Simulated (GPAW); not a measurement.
# Momentum dependence of losses in PbTe

PbTe in the cubic space group Fm3̄m; a = 6.462 Å. GPAW computed the loss function with LDA in the random-phase approximation, with local fields, on 9 × 9 × 9 k-points and with Lorentzian lines of 0.30 eV full width. Each curve belongs to one momentum that the fast electron hands over, and is widened by a Gaussian of 0.8 eV, much as a spectrometer would do.

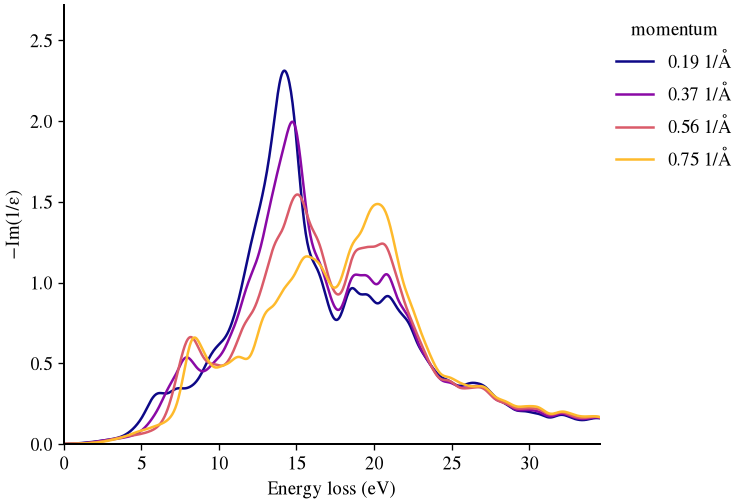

```
momentum (1/Å)  highest point (eV)  its height
          0.19                14.2        2.31
          0.37                14.8        2.00
          0.56                15.1        1.55
          0.75                20.2        1.49
```

The highest point moves up with momentum, from 14.2 to 20.2 eV. Such a step can come from weight that passes from one maximum to another, rather than from one excitation that shifts. The momentum points along a body diagonal of the cube.

Small ripples in the curves can come from the mesh.

Wall times in the study that this comes from, which may hold more runs than are used here (GPAW, LDA, TePb, 2 atoms, cutoff 500 eV), all on 1 thread of Arm Neoverse V1, shared host:

| run | k-mesh | local-field cutoff | wall time |
| --- | --- | --- | --- |
| SCF | 6×6×6 | – | 7.2 s |
| states at fixed density | 9×9×9 | – | 2.2 min |
| loss spectrum | 9×9×9 | 50 eV | 99 s |

Each time is that of one step. Some steps read the files of earlier runs, which need not all be listed here.
